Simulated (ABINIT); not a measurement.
# Beyond one shot: Te2W (P6_3/mmc), part 3 of 3

Aim: iterate the self-energy on Te2W (P6_3/mmc) and follow the gap from cycle to cycle.

ABINIT 10.8.3; PBEsol and many-body steps on it, plane waves. Known limits of the many-body steps: not at the basis limit; mesh may overstate the screening; no spin-orbit coupling; coarse k mesh.

So far. Step 8 (evGW0, cycle 4): Against the cycle before, the gap moves by −0.003 eV. Step 11 (evGW, cycle 1): Against G0W0 in ABINIT (3×3×1 mesh, 260 bands, screening to 130.6 eV, Godby-Needs plasmon pole), the gap moves by +0.111 eV.

## Step 13: Screening, 3×3×1 mesh, 260 bands, screening to 130.6 eV

This step: RPA screening on PBEsol from quasiparticle energies, plane waves, norm-conserving pseudopotentials.

Input file run.abi:

```
acell 3*1.0 Angstrom
rprim 
  3.561546647824 -0.000000000006 0.000000000000
  -1.780773323907 3.084389873782 0.000000000000
  0.000000000000 0.000000000000 14.847225700000
ntypat 2
znucl 52 74
natom 6
typat 1 1 1 1 2 2
xred 
  0.333333333333 0.666666666667 0.870815100000
  0.666666666667 0.333333333333 0.129184900000
  0.666666666667 0.333333333333 0.370815100000
  0.333333333333 0.666666666667 0.629184900000
  0.333333333333 0.666666666667 0.250000000000
  0.666666666667 0.333333333333 0.750000000000
pp_dirpath "pseudos"
pseudos "Te.upf, W.upf"
ecut 58
ngkpt 3 3 1
nshiftk 1
shiftk 0 0 0
kptopt 1
chksymbreak 0
istwfk *1
occopt 1
irdwfk 1
optdriver 3
nband 260
ecuteps 4.8
inclvkb 2
awtr 1
symchi 1
irdqps 1
gwcalctyp 10
nqptdm 2
qptdm 
  0.3333333333 0.0000000000 0.0000000000
  0.3333333333 0.3333333333 0.0000000000
indata_prefix "in"
outdata_prefix "out"
tmpdata_prefix "tmp"
```

Input file mrgscr.stdin:

```
2
merged
q0_SCR
out_SCR
1
```

Run with:

```bash
OMP_NUM_THREADS=1 mpirun -n 8 abinit run.abi > log; mrgscr < mrgscr.stdin
```

Numbers of over 12 decimals in the logs are rounded to 6 here.

What it wrote:

```text
.Version 10.8.3 of ABINIT. v10.8.2 released Aug 2026.

 Symmetries : space group P6_3/m m c (#194); Bravais hP (primitive hexag.)
[... echo of the input left out ...]
== DATASET  1 ==================================================================
-   mpi_nproc: 8, omp_nthreads: 1 (-1 if OMP is not activated)

--- !DatasetInfo
iteration_state: {dtset: 1, }
dimensions: {natom: 6, nkpt: 3, mband: 260, nsppol: 1, nspinor: 1, nspden: 1, mpw: 23257, }
cutoff_energies: {ecut:  58.0, pawecutdg:  -1.0, }
[...]
q-point number  2        q = ( 0.333333, 0.333333, 0.000000) [r.l.u.]
--------------------------------------------------------------------------------
[... chi0 elements left out ...]
  Average fulfillment of the sum rule on Im[epsilon] for q-point    3 :     56.97  [%]

== END DATASET(S) ==============================================================
================================================================================

 -outvars: echo values of variables after computation  --------
           etotal      0.0000000000E+00
            nband         260
             nkpt           3
          spgroup         194
 [... the other variables as echoed above ...]

 Calculation completed.
```

Wall time 47 s (8 MPI ranks of Arm Neoverse V1, shared host); peak memory 5.4 GiB.

Numbers from this step:

* plasma frequency: 32.38 eV
* plane waves in the screening matrix: 561

This screening reads the quasiparticle levels of the cycle before.

## Step 14: evGW, cycle 2

This step: evGW on PBEsol, plane waves, norm-conserving pseudopotentials.

run.abi: that of step 13 with these lines changed.

```diff
@@ -27,14 +27,20 @@
 irdwfk 1
-optdriver 3
+optdriver 4
 nband 260
-ecuteps 4.8
-inclvkb 2
-awtr 1
-symchi 1
-irdqps 1
 gwcalctyp 10
-nqptdm 2
-qptdm 
+ecutsigx 58
+symsigma 1
+nkptgw 3
+kptgw 
+  0.0000000000 0.0000000000 0.0000000000
   0.3333333333 0.0000000000 0.0000000000
   0.3333333333 0.3333333333 0.0000000000
+bdgw 
+  49 68
+  49 68
+  49 68
+ecuteps 4.8
+irdscr 1
+ppmodel 1
+irdqps 1
 indata_prefix "in"
```

Run with:

```bash
OMP_NUM_THREADS=1 mpirun -n 8 abinit run.abi > log
```

What it wrote:

```text
.Version 10.8.3 of ABINIT. v10.8.2 released Aug 2026.

 Symmetries : space group P6_3/m m c (#194); Bravais hP (primitive hexag.)
[... echo of the input left out ...]
== DATASET  1 ==================================================================
-   mpi_nproc: 8, omp_nthreads: 1 (-1 if OMP is not activated)

--- !DatasetInfo
iteration_state: {dtset: 1, }
dimensions: {natom: 6, nkpt: 3, mband: 260, nsppol: 1, nspinor: 1, nspden: 1, mpw: 23257, }
cutoff_energies: {ecut:  58.0, pawecutdg:  -1.0, }
[...]
Convergence of QP corrections
 >>>>> For spin  1 <<<<<
.  kptgw no:  1; Maximum DeltaE = ( -15.015  -0.000) for band index:  1
.  kptgw no:  2; Maximum DeltaE = ( -13.879   0.000) for band index:  6
.  kptgw no:  3; Maximum DeltaE = ( -14.646  -0.000) for band index:  6

== END DATASET(S) ==============================================================
================================================================================

 -outvars: echo values of variables after computation  --------
           etotal      0.0000000000E+00
            nband         260
             nkpt           3
          spgroup         194
 [... the other variables as echoed above ...]

 Calculation completed.
```

Run time: 2.5 min. Hardware: 8 MPI ranks; peak memory 6.7 GiB; 20 min of CPU time.

Numbers from this step:

```
quasiparticle gap on the points computed              : 1.536 eV
gap of the density functional on the mesh             : 0.9402 eV
k of the valence top                                  : 0.3333, 0.3333, 0
k of the conduction bottom                            : 0.3333, 0.3333, 0
least direct quasiparticle gap on the computed points : 1.536 eV
```

Against the cycle before, the gap moves by +0.000 eV.

## Step 15: The runs together

Times are wall times on 8 MPI ranks of Arm Neoverse V1, shared host, good to a factor of about two. A run's time includes the screening step that it read.

```csv
run,mesh,bands,screening cutoff (eV),DFT gap (eV),gap on the mesh (eV),direct (eV),ε∞ used,time
G0W0,3×3×1,260,130.6,0.940,1.425,1.425,27.60,3.3 min
"evGW0, cycle 1",3×3×1,260,130.6,0.940,1.566,1.566,27.60,5.4 min
"evGW0, cycle 2",3×3×1,260,130.6,0.940,1.466,1.466,27.60,5.4 min
"evGW0, cycle 3",3×3×1,260,130.6,0.940,1.482,1.482,27.60,5.4 min
"evGW0, cycle 4",3×3×1,260,130.6,0.940,1.479,1.479,27.60,5.4 min
"evGW, cycle 1",3×3×1,260,130.6,0.940,1.536,1.536,21.53,5.5 min
"evGW, cycle 2",3×3×1,260,130.6,0.940,1.536,1.536,20.96,5.5 min
```

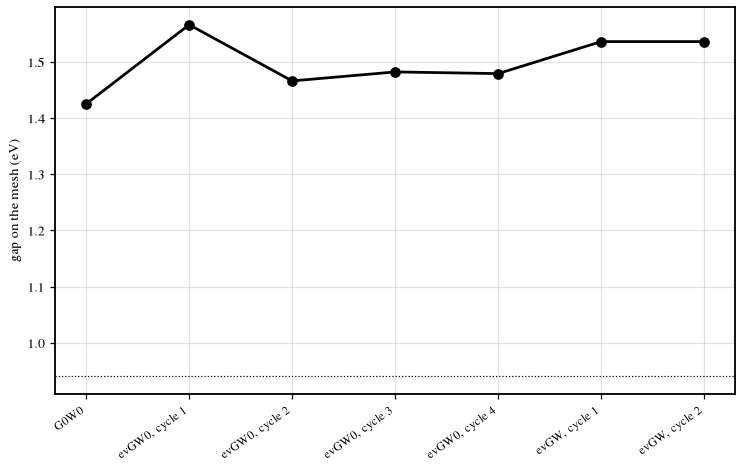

The gap through the cycles; the dotted line is the starting gap.

## Step 16: Summary of results

```json
{
 "G0W0": "1.425 eV",
 "evGW0, cycle 1": "1.566 eV",
 "evGW0, cycle 2": "1.466 eV",
 "evGW0, cycle 3": "1.482 eV",
 "evGW0, cycle 4": "1.479 eV",
 "evGW, cycle 1": "1.536 eV",
 "evGW, cycle 2": "1.536 eV",
 "known limits": "not at the basis limit; mesh may overstate the screening; no spin-orbit coupling; coarse k mesh"
}
```

In words: Only the bands that the input lists are updated; the others, empty or deep, keep the functional's energies or take a rigid shift. The evGW loop starts from the last levels of evGW0, so its cycles and time come on top of those. evGW0 ends at 1.48 eV, +0.05 eV from G0W0, after 4 cycles that took 10 min beside the first screening; the last moved the gap by 0.003 eV. evGW ends at 1.54 eV, +0.11 eV from G0W0, after 2 cycles that took 11 min beside the first screening; the last moved the gap by 0.000 eV. The first cycle of evGW0 takes the full correction, without the factor Z, so it overshoots the one-shot value. Bands and cutoff are finite, so the gap is not at the basis limit. The miss can reach some tenths of an eV and take either sign; the mesh is an error of its own. In the G0W0 runs levels were corrected at 2 k points alone, so a gap called «on the mesh» is the least over those, and an edge elsewhere would be missed. The 3×3×1 mesh is coarse for this cell, which bears on the long-range parts of exchange and screening. For the PBEsol start: The RPA ε∞ on this mesh reaches over 25; with a narrow direct gap a coarse mesh can overstate it, and the correction is then too small. In the updated screening the q = 0 part is built from Kohn-Sham bands under a rigid shift, the other q from the quasiparticle levels. The many-body steps are scalar-relativistic: spin-orbit coupling is not in them.

[Paths, hosts, dates, memory and timing lines, banners, echoed tables and standing remarks are left out of the program output.]

[Logs are printed without paths, hosts, clocks, repeated set-up lines and the standing remarks that a program may print on its own settings, such as how far it seeks lower states.]

[Runs of the session that timed out or met a known fault of the program may be left out.]

[Hosts, paths, dates, database ids (printed as entryN), source tags and the programs' standing remarks are cut or masked in the printed files.]

[G0W0 gaps are taken among the corrected bands and points alone; a level outside them can change the order at an edge.]

[Where the unnamed code stands beside ABINIT at settings called matched, ABINIT's density can come from a denser mesh and the files from another edition; pairs whose starting gaps differed by over 0.03 eV were left out, so agreement reads better than it is.]
